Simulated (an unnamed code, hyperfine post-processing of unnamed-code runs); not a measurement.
# Reading the 7Li spectrum of LiFeSi2O6 (Pyroxene-ideal)

Calculated values: DFT, PBEsol+U, plane-wave PAW, default files (PAW set soft_2), collinear spin, scalar-relativistic (unnamed code), contact and point-dipole shifts scaled to 298 K with Θ = 0 K (a pure Curie law); spin-only moments, above the ordering temperature.

```cif
data_structure
_symmetry_space_group_name_H-M 'P 1'
_symmetry_Int_Tables_number 1
_cell_length_a 6.5868
_cell_length_b 6.5868
_cell_length_c 5.1490
_cell_angle_alpha 105.221
_cell_angle_beta 105.221
_cell_angle_gamma 85.226
_cell_volume 207.97
loop_
_atom_site_label
_atom_site_type_symbol
_atom_site_fract_x
_atom_site_fract_y
_atom_site_fract_z
_atom_site_occupancy
Fe1 Fe 0.89339 0.10661 0.25000 1
Fe2 Fe 0.10661 0.89339 0.75000 1
Si3 Si 0.39084 0.21024 0.26304 1
Si4 Si 0.78976 0.60916 0.23696 1
Si5 Si 0.60916 0.78976 0.73696 1
Si6 Si 0.21024 0.39084 0.76304 1
O7 O 0.37866 0.34145 0.03305 1
O8 O 0.65855 0.62134 0.46695 1
O9 O 0.62134 0.65855 0.96695 1
O10 O 0.34145 0.37866 0.53305 1
O11 O 0.62598 0.11560 0.34668 1
O12 O 0.88440 0.37402 0.15332 1
O13 O 0.37402 0.88440 0.65332 1
O14 O 0.11560 0.62598 0.84668 1
O15 O 0.20178 0.03564 0.15027 1
O16 O 0.96436 0.79822 0.34973 1
O17 O 0.79822 0.96436 0.84973 1
O18 O 0.03564 0.20178 0.65027 1
Li19 Li 0.24207 0.75793 0.25000 1
Li20 Li 0.75793 0.24207 0.75000 1
```

7Li MAS at 9.4 T (155.6 MHz), 40 kHz, 298 K; contact and dipolar shift alone, no orbital or quadrupolar part; lines under 1.5 % of the strongest are left out. Lines of the NMR spectrum (strongest = 100):

| position (ppm) | intensity |
| --- | --- |
| -2094.2 | 2.3 |
| -1837.1 | 6.5 |
| -1579.9 | 16 |
| -1322.8 | 31 |
| -1065.6 | 47 |
| -808.5 | 54 |
| -551.3 | 42 |
| -294.2 | 40 |
| -37.0 | 56 |
| 220.1 | 56 |
| 477.2 | 52 |
| 734.4 | 84 |
| 991.5 | 100 |
| 1248.7 | 95 |
| 1505.8 | 78 |
| 1763.0 | 62 |
| 2020.1 | 75 |
| 2277.3 | 56 |
| 2534.4 | 30 |
| 2791.6 | 12 |
| 3048.7 | 4.2 |

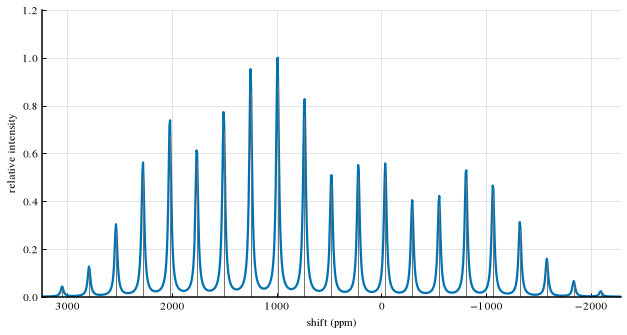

The NMR spectrum, broadened with Lorentzians of width 32 ppm; bars mark the lines.

Q: Find the isotropic shifts among the lines and assign them to the Li sites.

Sidebands are spaced by 257 ppm (the spinning rate over the resonance of 155.6 MHz). An isotropic line need not be the tallest: it is the area-weighted centre of its own family of sidebands, and the one that stays put when the rate is changed. Isotropic shifts: 734 ppm for atom 19 and the 1 atom equivalent to it (3 Fe through links of 91 to 95° (6)), reduced anisotropy -2399 ppm.

Measured cost: 41 s on 4 threads of Arm Neoverse V2, shared host (unnamed code, SCF and fields at the nuclei, PBEsol+U, spin-polarised, LiFeSi2O6, 20 atoms, k-mesh 4×4×5, cutoff 420 eV).

[Logs are printed without paths, hosts, clocks, repeated set-up lines and the standing remarks that a program may print on its own settings, such as how far it seeks lower states.]

[Hosts, paths, dates, database ids (printed as entryN), source tags and the programs' standing remarks are cut or masked in the printed files.]
